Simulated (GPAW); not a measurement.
Consider MgNi3C (Pm-3m).

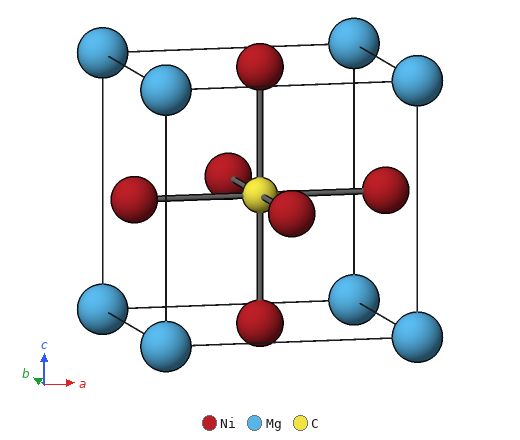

The structure (nickel red, magnesium blue, carbon yellow). Some periodic images of atoms are drawn too.

```xyz
5
Lattice="3.8089 0.0000 0.0000 0.0000 3.8089 0.0000 0.0000 0.0000 3.8089" Properties=species:S:1:pos:R:3 pbc="T T T"
Ni    1.9044    1.9044    0.0000
Ni    1.9044    0.0000    1.9044
Ni    0.0000    1.9044    1.9044
Mg    0.0000    0.0000    0.0000
C     1.9044    1.9044    1.9044
```

Absorber: atom 5, with 6 Ni at 1.90 Å (octahedral, site symmetry m-3m). Method: GPAW, LDA, excited-electron core hole (neutral cell), 20-atom cell with 6.6 Å between holes, 5×5×5 k points, dipole transitions, Gaussian full width 0.9 eV up to 4 eV, rising linearly to 3.5 eV at 25 eV.

Question: What does the C K edge look like?

Main maxima up to 24 eV above the zero (height): 0.5 eV (1.51), 3.3 eV (2.58), 6.7 eV (1.59), 16.3 eV (1.52) and 21.1 eV (0.75). A K edge sees empty p states; the first features are C p mixed into the empty d states of the Ni neighbours, and the broad ones above probably into the cations' higher empty bands. The total-energy difference is 279.79 eV. The functional leaves an error in such absolute values: in the free atom LDA prices this hole 2.9 eV below PBE (computed apart), and PBE is itself good to a few eV.

The C K spectrum (energy from the lowest empty level; intensity scaled to a mean of 1 over the first 20 eV):

```csv
E (eV),intensity
-2.0,0.00
-0.5,0.14
1.0,0.92
2.5,1.59
4.0,1.84
5.5,1.11
7.0,1.55
8.5,0.76
10.0,0.15
11.5,0.24
13.0,0.41
14.5,0.92
16.0,1.49
17.5,1.23
19.0,0.74
20.5,0.74
22.0,0.71
23.5,0.58
25.0,0.55
26.5,0.53
28.0,0.45
29.5,0.35
31.0,0.31
```

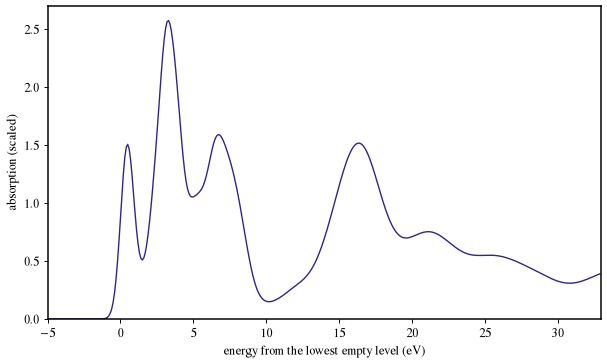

The C K edge.

The hole lies in one spin channel, while the script sums the empty states of both and takes the lower zero; where the two channels are split, this blurs and shifts the curve. The starting moments shrank to 0.00 μB or less, so this is hardly a magnetic state. The mesh is coarse (0.23 Å⁻¹ between points), so small maxima may be mesh ripples. The structure is a published determination, not relaxed.

Measured cost of the runs behind these results (GPAW, LDA, spin-polarised, MgNi3C, cutoff 430 eV), all on 4 MPI ranks of Arm Neoverse N1, shared host:

| run | atoms | k-mesh | spectrum's k-mesh | empty bands | core hole | wall time |
| --- | --- | --- | --- | --- | --- | --- |
| SCF | 5 | 7×7×7 | – | – | – | 25 s |
| core-level spectrum | 20 | 4×4×4 | 5×5×5 | 194 | XCH | 24 min |

[Banner, clock and machine lines of the logs are left out without a mark of their own.]

[Logs are printed without paths, hosts, clocks, repeated set-up lines and the standing remarks that a program may print on its own settings, such as how far it seeks lower states.]

[Hosts, paths, dates, database ids (printed as entryN), source tags and the programs' standing remarks are cut or masked in the printed files.]

[Lists of maxima count a maximum above −3 eV only where it reaches 4 % of the highest in the window and stands out from its surroundings by 2 % of it (1.5 % where it reaches 55 %); shoulders and weaker maxima are passed over, and of the rest the first, up to two pre-edge ones and the few strongest are named.]
